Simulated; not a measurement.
## BN (F-43m): mode 4 T2 against carriers, fitted and tested on a withheld row

System: BN (F-43m), 1 B and 1 N in the cell. Cell as run: a = 2.531, b = 2.531, c = 2.531 Å, angles 60.0, 60.0, 60.0°, 2 atoms. From the study “Free carriers and the phonons of BN (F-43m)”.

Method: DFT LDA, scalar-relativistic, plane waves, PAW; PAW set soft_1. Settings shared by all rows: cutoff 420 eV. At 2 and 10 × 10²⁰ cm⁻³ the coarser mesh moves the optical modes by up to 0.01 cm⁻¹, a measure of the error left by the mesh there. The response is adiabatic: the carriers follow the ions at once. Where they cannot, as for a zone-centre mode faster than their scattering, measured shifts differ, and line shapes are not given here. The background stands for dopants without their size, scattering or local bonds, and the cell is that of the neutral crystal, although carriers also change the volume at rest, which would shift the modes as well. In a polar crystal the carriers also screen the field of the longitudinal modes, often the largest effect; only modes without that field are treated here.

Electrons count positive and holes negative; without the LO-TO term; modes are tracked from the neutral crystal by their patterns, and those within 0.3 cm⁻¹ of each other stand once; the cell of the neutral crystal is kept and the atoms are relaxed where symmetry leaves them free; all runs use 36×36×36 k points and Fermi-Dirac smearing of 0.03 eV.

The table, with one value held back:

```csv
carriers (10²⁰ cm⁻³),mode 4 T2 (cm⁻¹)
0,1066.73
1,1066.33
2,1065.92
4,1065.10
6,?
10,1062.62
15,1060.50
```

Fit the rows given and predict the mode 4 T2 at carriers = 6 10²⁰ cm⁻³.

**Law.** No simple law fixes the shift; it is smooth in the density once the band edge is well sampled, so an empirical parabola is fitted to the doped rows. In symbols, ω = c0 + c1 x + c2 x², x in 10²⁰ cm⁻³, with mode 4 T2 in cm⁻¹.

**Fit.** Least squares on 5 rows gives c0 = 1066.73, c1 = -0.40375 and c2 = -7.7390e-4.

```csv
carriers (10²⁰ cm⁻³),computed,fit,computed − fit
1,1066.33,1066.325,0.005
2,1065.92,1065.919,0.001
4,1065.10,1065.103,-0.003
10,1062.62,1062.615,0.005
15,1060.50,1060.500,0.000
```

At x = 4 the slope c1 + 2 c2 x is -0.41 cm⁻¹ for each 10²⁰ cm⁻³.

**Prediction.** At carriers = 6 10²⁰ cm⁻³ the law predicts 1064.280 cm⁻¹. The computed value is 1064.28 cm⁻¹, within one unit of its last digit of the prediction. The row lies between fitted rows, so this is an interpolation. The miss is of the size of the rounding of the printed values.

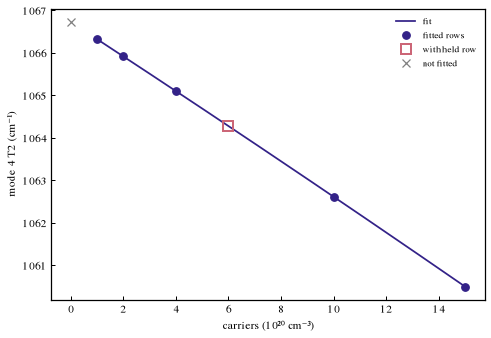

The rows, the fitted law and the withheld row.

Wall times in the study that this comes from, which may hold more runs than are used here (LDA, BN, 2 atoms, cutoff 420 eV), all on 8 threads of Arm Neoverse V2, shared host:

| run | charge | k-mesh | runs | wall time |
| --- | --- | --- | --- | --- |
| cell relaxation | 0 | 10×10×10 to 12×12×12 | 3 | 0.51 to 0.75 s each |
| SCF | -0.017204 to 0 | 36×36×36 | 7 | 1.9 to 2.2 s each |
| DFPT phonons | -0.017204 to 0 | 29×29×29 to 36×36×36 | 9 | 8.3 to 17 s each |

[Logs are printed without paths, hosts, clocks, repeated set-up lines and the standing remarks that a program may print on its own settings, such as how far it seeks lower states.]

[Hosts, paths, dates, database ids (printed as entryN), source tags and the programs' standing remarks are cut or masked in the printed files.]
